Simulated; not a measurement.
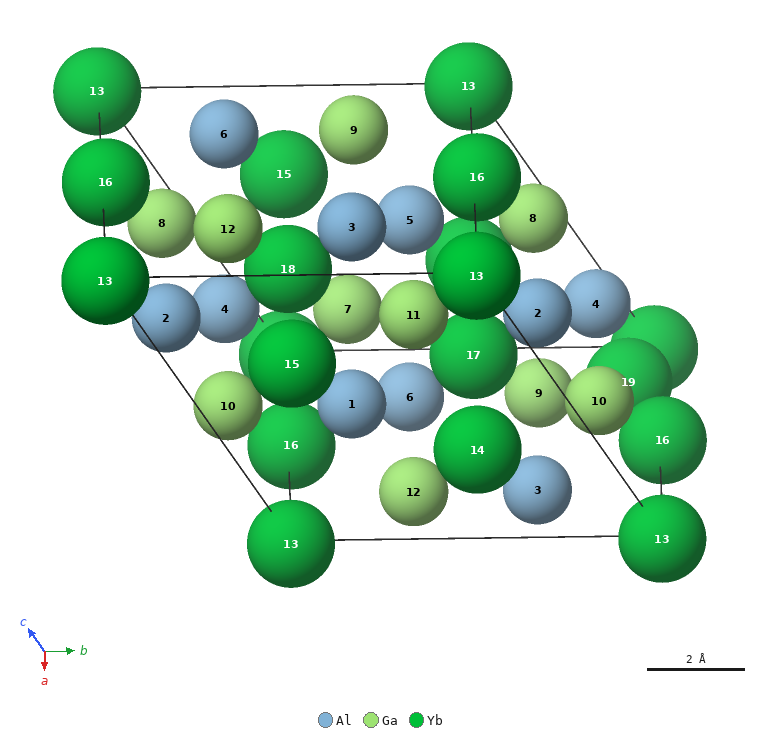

*The input geometry (spheres-only view of the cell of the calculation, seen at an oblique angle; atoms are numbered from 1 in the order of the input). An atom can appear more than once, as a periodic image.*

**Run report: Yb7Al6Ga6, single-point calculation (part 1 of 2)**

- system: Yb7Al6Ga6 (defect cell, 19 atoms in the cell)
- method: DFT PBEsol, scalar-relativistic, plane waves, PAW, spin-polarised

The structure derives from a Materials Project entry. It belongs to a series of runs on one base structure; here: search for the state of the open shells. Figures and captions count atoms from 1; the log counts them from 0 in places.

### Input file
```yaml
crystal:
  lattice:
    - [0.0, 0.0, 6.9458490445]
    - [6.654157846, -3.841779818, 0.0]
    - [-4.9e-09, 7.6835596444, 0.0]
  atoms:
    - { symbol: Al, position: [0.75, 0.3333333333, 0.3333333333] }
    - { symbol: Al, position: [0.75, 0.0, 0.6666666667] }
    - { symbol: Al, position: [0.75, 0.6666666667, 1.0] }
    - { symbol: Al, position: [0.2485440111, 0.0061800166, 0.3405396213] }
    - { symbol: Al, position: [0.25, 0.6666666667, 0.6666666667] }
    - { symbol: Al, position: [0.25, 0.3333333333, 1.0] }
    - { symbol: Ga, position: [0.25, 0.3333333333, 0.3333333333] }
    - { symbol: Ga, position: [0.25, 0.0, 0.6666666667] }
    - { symbol: Ga, position: [0.2543913776, 0.6881007979, 1.0118487547] }
    - { symbol: Ga, position: [0.75, 0.0, 0.3333333333] }
    - { symbol: Ga, position: [0.75, 0.6666666667, 0.6666666667] }
    - { symbol: Ga, position: [0.75, 0.3333333333, 1.0] }
    - { symbol: Yb, position: [0.0007202372, -0.0082496249, -0.011130272] }
    - { symbol: Yb, position: [0.0, 0.6666666667, 0.3333333333] }
    - { symbol: Yb, position: [0.0, 0.3333333333, 0.6666666667] }
    - { symbol: Yb, position: [0.5078923335, 1.0132525717, 0.0078155214] }
    - { symbol: Yb, position: [0.5, 0.6666666667, 0.3333333333] }
    - { symbol: Yb, position: [0.5, 0.3333333333, 0.6666666667] }
    - { symbol: Yb, position: [0.2541308082, 0.9471349153, 0.0487625466], spin: 1.0 }
basis:
  ecutwfc: 420
  xc_grid: 2
kpoints:
  mp_grid: { grid: [1, 1, 1], shift: [0.0, 0.0, 0.0] }
hamiltonian:
  xc: pbesol
scf:
  occupations: { method: gaussian, width: 0.05 }
output:
  forces: true
  stress: false
  eigenvalues: true
  populations: true
magnetization:
  spin_polarized: true
```

Launched with:
```bash
dft run input.yaml --threads 8 --pin off --max-ram 14336MiB --backend cpu --events-out ev --progress --plain --runs-dir out
```

### The program's output
```
Warning: where an SCF of this run starts from atoms to list the orders of its open shells, Yb (site 18, from 0) starts with 0.44 μB on its 4f shell and 0.44 μB on its 5d shell, in the place of the 1.00 μB that the deck gives it: its open shells can hold no more by Hund's first rule. To start from spheres of the given moment, type scf.initial_density.shell_occupations: []
Yb: projections on atomic orbitals take those of the free atom [Kr 4d10] 4f14 5s2 5p6 5d0 6s2, of charge +0.00 (hamiltonian.pseudopotentials.projection_atoms); the dataset's partial waves leave at most 1.5e-4 of an orbital's norm unspanned inside its sphere
Engine: dft, aarch64-unknown-linux-gnu
Pseudopotentials: kind: paw
Pseudopotential: Al, paw, valence charge 3, recommended cutoff 420 eV (normal), Al.paw
Pseudopotential: Ga, paw, valence charge 13, recommended cutoff 420 eV (normal), Ga.paw
Pseudopotential: Yb, paw, valence charge 24, recommended cutoff 420 eV (normal), Yb.paw
Functional definition: PBEsol
  exchange = pbesol_x
  correlation = pbesol_c
Crystal: 19 atoms, lattice volume = 355.125 Å³
Basis set: ecut = 420 eV, 6905 PW (Γ), exchange–correlation on 96×108×108 points (8 copies of the dense FFT grid, shifted against one another)
Bands: 159, of which v1, the nominal top of the filled ones, is band 132 counted from 1 (131 counted from 0)
Symmetry: 1 space group operations
Space group: P1 (ITA 1), of the structure as read, at distance tolerance 7.1e-5 Å
Magnetic group: BNS 1.1 (UNI 1), of the structure as read, at distance tolerance 7.1e-5 Å
k-points: 1
Non-local potential: Al, projectors of the file, l = 0: 2, l = 1: 2, l = 2: 1
Non-local potential: Ga, projectors of the file, l = 0: 2, l = 1: 2, l = 2: 3, l = 3: 1
Non-local potential: Yb, projectors of the file, l = 0: 3, l = 1: 2, l = 2: 2, l = 3: 3
PAW form: soft (Blöchl's): semilocal exchange-correlation on the pseudo side does not see the compensation charge
PAW frozen core: Al, regenerated for the run's functional, and the local potential with it (the file was generated under x = pbe(κ = 0.804, μ = 0.2195149727645171), c = pbe(β = 0.06672455060314922))
PAW frozen core: Ga, regenerated for the run's functional, and the local potential with it (the file was generated under x = pbe(κ = 0.804, μ = 0.2195149727645171), c = pbe(β = 0.06672455060314922))
PAW frozen core: Yb, regenerated for the run's functional, and the local potential with it (the file was generated under x = pbe(κ = 0.804, μ = 0.2195149727645171), c = pbe(β = 0.06672455060314922))
PAW one-centre angular grid: Al, 110 points (default); XC on 64 Gauss nodes
PAW one-centre angular grid: Ga, 590 points (default); XC on 64 Gauss nodes
PAW one-centre angular grid: Yb, 590 points (default); XC on 64 Gauss nodes
Initial density: superposition of atomic densities (chi_scale 0.1, normalization cell)
Starting moments: Σ|m| = 1 μB on 1 of 19 sites
Initial wavefunctions: pseudopotential atomic-orbital guess
Functional: x = pbesol(κ = 0.804, μ = 0.12345679012345678), c = pbesol(β = 0.046)
SCF iter   1: F=—  HF=-121344.861049 eV  |F-HF|=—  |Δ(HF+E_count)|=         —  Δρ=4.37e-2 (↑4.37e-2 ↓4.20e-2)  dr2=7.15e1  dr2_m=4.23e-1  M=0.139 μB ∫|m|=0.203 μB  β_m=0.30  ethr=3.10e-3  ⟨swp⟩=7.0  Hψ=1616  notcnv=0  defer=2
Mixer restart at iter 1: flushing history
preconditioner: auto → Resta (q_TF=auto, 2.597 Å⁻¹)  ε∞=9.7  [insulator: Δε(μ)=0.098 eV  Ē_g=10.484 eV  σ=0.050 eV  W_gap=0.83  n_scr=94 (ndim 8)  ℏωp=30.8 eV  f_vac=0.000  D(μ)=10.96/eV (n_scr^D=70)  ε∞_Penn≈9.7]
spin=Collinear: Resta preconditioning applied to the charge; magnetization (m = ρ↑ − ρ↓) channel mixes plain (no charge-response kernel on spin).
SCF iter   2: F=—  HF=-121334.949080 eV  |F-HF|=—  |Δ(HF+E_count)|=    9.91e0  Δρ=2.40e-2 (↑2.40e-2 ↓2.39e-2)  dr2=2.62e1  dr2_m=2.18e-1  M=0.286 μB ∫|m|=0.329 μB  β_m=0.45  ethr=3.10e-3  ⟨swp⟩=4.0  Hψ=667  notcnv=0  defer=39
SCF iter   3: F=—  HF=-121332.353907 eV  |F-HF|=—  |Δ(HF+E_count)|=    2.60e0  Δρ=1.66e-2 (↑1.66e-2 ↓1.44e-2)  dr2=3.00e0  dr2_m=2.77e-2  M=0.341 μB ∫|m|=0.350 μB  β_m=0.37  ethr=3.10e-3  ⟨swp⟩=4.0  Hψ=646  notcnv=0  defer=38
SCF iter   4: F=—  HF=-121330.938931 eV  |F-HF|=—  |Δ(HF+E_count)|=    1.41e0  Δρ=5.82e-3 (↑5.82e-3 ↓5.32e-3)  dr2=5.03e-1  dr2_m=1.33e-2  M=0.375 μB ∫|m|=0.382 μB  β_m=0.59  ethr=1.13e-3  ⟨swp⟩=3.5  Hψ=661  notcnv=0  defer=38
SCF iter   5: F=—  HF=-121331.024788 eV  |F-HF|=—  |Δ(HF+E_count)|=   8.59e-2  Δρ=4.51e-3 (↑4.51e-3 ↓3.78e-3)  dr2=2.65e-1  dr2_m=1.80e-3  M=0.455 μB ∫|m|=0.464 μB  β_m=0.51  ethr=1.91e-4  ⟨swp⟩=4.0  Hψ=786  notcnv=0  defer=38
SCF iter   6: F=—  HF=-121331.019568 eV  |F-HF|=—  |Δ(HF+E_count)|=   5.22e-3  Δρ=2.84e-3 (↑2.84e-3 ↓2.57e-3)  dr2=1.77e-1  dr2_m=8.39e-4  M=0.547 μB ∫|m|=0.557 μB  β_m=0.49  ethr=1.00e-4  ⟨swp⟩=3.0  Hψ=736  notcnv=0  defer=38
SCF iter   7: F=—  HF=-121331.031362 eV  |F-HF|=—  |Δ(HF+E_count)|=   1.18e-2  Δρ=2.11e-3 (↑2.11e-3 ↓1.61e-3)  dr2=3.90e-2  dr2_m=7.71e-4  M=0.613 μB ∫|m|=0.624 μB  β_m=0.66  ethr=6.71e-5  ⟨swp⟩=3.0  Hψ=652  notcnv=0  defer=38
SCF iter   8: F=—  HF=-121331.077540 eV  |F-HF|=—  |Δ(HF+E_count)|=   4.62e-2  Δρ=9.66e-4 (↑9.66e-4 ↓7.28e-4)  dr2=1.09e-2  dr2_m=6.00e-4  M=0.833 μB ∫|m|=0.849 μB  β_m=0.69  ethr=1.48e-5  ⟨swp⟩=3.0  Hψ=611  notcnv=0  defer=38
SCF iter   9: F=—  HF=-121331.087348 eV  |F-HF|=—  |Δ(HF+E_count)|=   9.81e-3  Δρ=5.89e-4 (↑5.89e-4 ↓5.31e-4)  dr2=3.26e-3  dr2_m=4.31e-4  M=0.954 μB ∫|m|=0.978 μB  β_m=0.70  ethr=4.13e-6  ⟨swp⟩=2.0  Hψ=590  notcnv=0  defer=38
SCF iter  10: F=—  HF=-121331.090060 eV  |F-HF|=—  |Δ(HF+E_count)|=   2.71e-3  Δρ=4.66e-4 (↑4.43e-4 ↓4.66e-4)  dr2=1.71e-3  dr2_m=2.92e-4  M=1.025 μB ∫|m|=1.057 μB  β_m=0.66  ethr=1.24e-6  ⟨swp⟩=3.0  Hψ=882  notcnv=0  defer=38
SCF iter  11: F=—  HF=-121331.090970 eV  |F-HF|=—  |Δ(HF+E_count)|=   9.10e-4  Δρ=3.66e-4 (↑3.66e-4 ↓3.48e-4)  dr2=9.87e-4  dr2_m=1.92e-4  M=1.075 μB ∫|m|=1.115 μB  β_m=0.56  ethr=6.49e-7  ⟨swp⟩=3.0  Hψ=661  notcnv=0  defer=38
SCF iter  12: F=—  HF=-121331.091259 eV  |F-HF|=—  |Δ(HF+E_count)|=   2.89e-4  Δρ=2.12e-4 (↑1.93e-4 ↓2.12e-4)  dr2=2.10e-4  dr2_m=8.96e-5  M=1.137 μB ∫|m|=1.188 μB  β_m=0.78  ethr=3.74e-7  ⟨swp⟩=3.0  Hψ=827  notcnv=0  defer=38
SCF iter  13: F=—  HF=-121331.091654 eV  |F-HF|=—  |Δ(HF+E_count)|=   3.95e-4  Δρ=1.96e-4 (↑1.96e-4 ↓1.89e-4)  dr2=2.53e-4  dr2_m=5.87e-5  M=1.160 μB ∫|m|=1.219 μB  β_m=0.74  ethr=7.94e-8  ⟨swp⟩=3.0  Hψ=753  notcnv=0  defer=38
SCF iter  14: F=—  HF=-121331.091834 eV  |F-HF|=—  |Δ(HF+E_count)|=   1.80e-4  Δρ=1.47e-4 (↑1.47e-4 ↓1.06e-4)  dr2=1.59e-4  dr2_m=2.05e-5  M=1.208 μB ∫|m|=1.286 μB  β_m=0.69  ethr=7.94e-8  ⟨swp⟩=3.0  Hψ=826  notcnv=0  defer=38
SCF iter  15: F=—  HF=-121331.091882 eV  |F-HF|=—  |Δ(HF+E_count)|=   4.80e-5  Δρ=1.27e-4 (↑1.27e-4 ↓4.94e-5)  dr2=9.34e-5  dr2_m=1.36e-5  M=1.201 μB ∫|m|=1.282 μB  β_m=0.67  ethr=6.01e-8  ⟨swp⟩=3.0  Hψ=609  notcnv=0  defer=38
SCF iter  16: F=—  HF=-121331.091884 eV  |F-HF|=—  |Δ(HF+E_count)|=   2.33e-6  Δρ=6.19e-5 (↑5.00e-5 ↓6.19e-5)  dr2=1.06e-5  dr2_m=8.31e-6  M=1.196 μB ∫|m|=1.280 μB  β_m=0.82  ethr=3.54e-8  ⟨swp⟩=3.0  Hψ=643  notcnv=0  defer=38
SCF iter  17: F=—  HF=-121331.091885 eV  |F-HF|=—  |Δ(HF+E_count)|=   8.71e-7  Δρ=5.84e-5 (↑5.84e-5 ↓3.83e-5)  dr2=2.25e-5  dr2_m=3.75e-6  M=1.190 μB ∫|m|=1.279 μB  β_m=0.82  ethr=4.01e-9  ⟨swp⟩=3.0  Hψ=849  notcnv=0  defer=38
SCF iter  18: F=—  HF=-121331.091894 eV  |F-HF|=—  |Δ(HF+E_count)|=   9.15e-6  Δρ=5.85e-5 (↑5.85e-5 ↓4.71e-5)  dr2=2.64e-5  dr2_m=3.51e-6  M=1.183 μB ∫|m|=1.276 μB  β_m=0.68  ethr=4.01e-9  ⟨swp⟩=3.5  Hψ=706  notcnv=0  defer=38
SCF iter  19: F=—  HF=-121331.091890 eV  |F-HF|=—  |Δ(HF+E_count)|=   4.42e-6  Δρ=2.76e-5 (↑2.76e-5 ↓2.43e-5)  dr2=3.02e-6  dr2_m=1.77e-6  M=1.176 μB ∫|m|=1.271 μB  β_m=0.76  ethr=4.01e-9  ⟨swp⟩=3.0  Hψ=737  notcnv=0  defer=38
SCF iter  20: F=—  HF=-121331.091895 eV  |F-HF|=—  |Δ(HF+E_count)|=   4.89e-6  Δρ=2.43e-5 (↑1.80e-5 ↓2.43e-5)  dr2=3.10e-6  dr2_m=6.32e-7  M=1.164 μB ∫|m|=1.265 μB  β_m=0.76  ethr=1.14e-9  ⟨swp⟩=3.0  Hψ=844  notcnv=0  defer=38
SCF iter  21: F=—  HF=-121331.091895 eV  |F-HF|=—  |Δ(HF+E_count)|=   3.69e-7  Δρ=1.87e-5 (↑1.52e-5 ↓1.87e-5)  dr2=1.82e-6  dr2_m=4.52e-7  M=1.159 μB ∫|m|=1.261 μB  β_m=0.78  ethr=1.14e-9  ⟨swp⟩=3.0  Hψ=659  notcnv=0  defer=38
SCF iter  22: F=—  HF=-121331.091897 eV  |F-HF|=—  |Δ(HF+E_count)|=   1.62e-6  Δρ=1.21e-5 (↑8.95e-6 ↓1.21e-5)  dr2=5.11e-7  dr2_m=2.59e-7  M=1.153 μB ∫|m|=1.257 μB  β_m=0.87  ethr=6.90e-10  ⟨swp⟩=3.0  Hψ=791  notcnv=0  defer=38
SCF iter  23: F=—  HF=-121331.091899 eV  |F-HF|=—  |Δ(HF+E_count)|=   1.71e-6  Δρ=8.65e-6 (↑8.65e-6 ↓7.94e-6)  dr2=3.45e-7  dr2_m=1.26e-7  M=1.144 μB ∫|m|=1.251 μB  β_m=0.73  ethr=1.94e-10  ⟨swp⟩=4.0  Hψ=848  notcnv=0  defer=38
SCF iter  24: F=—  HF=-121331.091899 eV  |F-HF|=—  |Δ(HF+E_count)|=   1.98e-7  Δρ=4.11e-6 (↑3.71e-6 ↓4.11e-6)  dr2=1.02e-7  dr2_m=3.47e-8  M=1.137 μB ∫|m|=1.247 μB  β_m=0.87  ethr=1.31e-10  ⟨swp⟩=4.0  Hψ=844  notcnv=0  defer=38
SCF iter  25: F=—  HF=-121331.091899 eV  |F-HF|=—  |Δ(HF+E_count)|=   9.69e-8  Δρ=5.55e-6 (↑5.55e-6 ↓3.66e-6)  dr2=2.11e-7  dr2_m=1.58e-8  M=1.136 μB ∫|m|=1.246 μB  β_m=0.75  ethr=3.86e-11  ⟨swp⟩=3.0  Hψ=850  notcnv=0  defer=38
SCF iter  26: F=—  HF=-121331.091899 eV  |F-HF|=—  |Δ(HF+E_count)|=   1.10e-8  Δρ=2.75e-6 (↑2.75e-6 ↓1.72e-6)  dr2=4.84e-8  dr2_m=8.68e-9  M=1.136 μB ∫|m|=1.246 μB  β_m=0.82  ethr=3.86e-11  ⟨swp⟩=3.0  Hψ=647  notcnv=0  defer=38
SCF iter  27: F=—  HF=-121331.091899 eV  |F-HF|=—  |Δ(HF+E_count)|=   5.68e-8  Δρ=3.24e-6 (↑3.24e-6 ↓3.12e-6)  dr2=1.34e-7  dr2_m=3.15e-9  M=1.135 μB ∫|m|=1.246 μB  β_m=0.57  ethr=1.83e-11  ⟨swp⟩=3.5  Hψ=790  notcnv=0  defer=38  recentre
SCF iter  28: F=—  HF=-121331.091899 eV  |F-HF|=—  |Δ(HF+E_count)|=   4.81e-8  Δρ=1.56e-6 (↑1.56e-6 ↓1.38e-6)  dr2=1.28e-8  dr2_m=4.46e-9  M=1.136 μB ∫|m|=1.246 μB  β_m=0.59  ethr=1.83e-11  ⟨swp⟩=3.0  Hψ=699  notcnv=0  defer=38
iter 29 did not close the SCF: its close was put off for a magnetic moment that had not settled (scf_convergence_deferred on its scf_iter line)
SCF iter  29: F=-121331.091899 eV  HF=-121331.091899 eV  |F-HF|=4.94e-8  |Δ(HF+E_count)|=   1.70e-8  Δρ=1.67e-6 (↑1.56e-6 ↓1.67e-6)  dr2=3.38e-8  dr2_m=1.03e-9  M=1.135 μB ∫|m|=1.245 μB  β_m=0.56  ethr=4.87e-12  ⟨swp⟩=14.0  Hψ=2543  notcnv=0
iter 30 did not close the SCF: its close was put off for a magnetic moment that had not settled (scf_convergence_deferred on its scf_iter line)
SCF iter  30: F=-121331.091899 eV  HF=-121331.091899 eV  |F-HF|=9.31e-9  |Δ(HF+E_count)|=   1.14e-9  Δρ=8.30e-7 (↑6.44e-7 ↓8.30e-7)  dr2=6.57e-9  dr2_m=3.74e-10  M=1.135 μB ∫|m|=1.245 μB  β_m=0.62  ethr=4.87e-12  ⟨swp⟩=3.0  Hψ=1403  notcnv=0
SCF iter  31: F=-121331.091899 eV  HF=-121331.091899 eV  |F-HF|=3.99e-8  |Δ(HF+E_count)|=   2.82e-9  Δρ=1.44e-6 (↑1.19e-6 ↓1.44e-6)  dr2=2.76e-8  dr2_m=2.41e-10  M=1.135 μB ∫|m|=1.245 μB  ethr=2.49e-12  ⟨swp⟩=2.0  Hψ=1168  notcnv=0
SCF 1 converged in 31 iterations: F = -121331.091899 eV  dr2 = 2.76e-8
  greatest PAW one-centre occupation: 0.998 electrons in one spin orbital (limit 2), on the Yb atom at site 18 (counted from 0), in its partial waves of l = 0
```

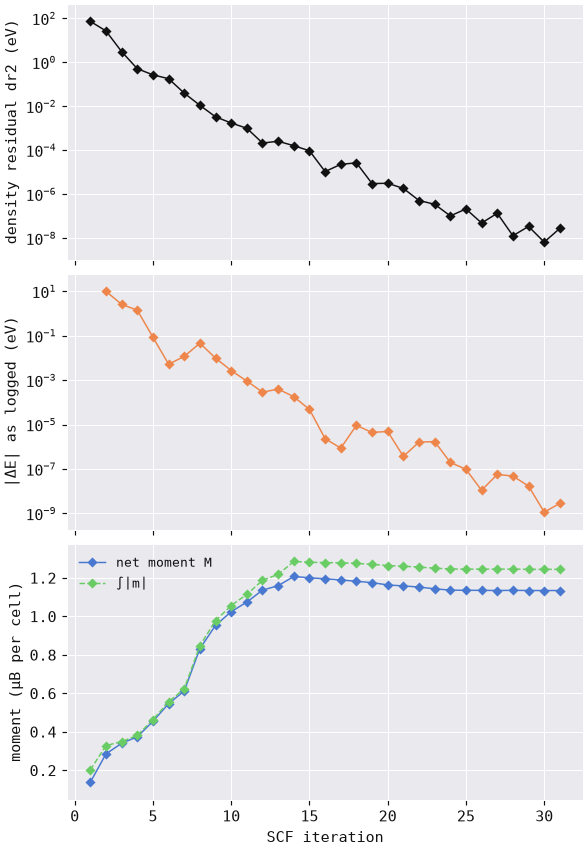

*Convergence of the self-consistent field: density residual dr2, size of the energy change and magnetic moment against the SCF iteration.*

The residual falls unevenly and jumps up by a factor of two or more 5 times on the way down. The net moment goes from 0.1 to 1.1 μB per cell.

The PBEsol single point behind this (19 atoms in its input) needed 8.3 s of wall time on 8 threads of Arm Neoverse V1, with a peak memory of 0.66 GiB. The host was shared, and the program was a development build.
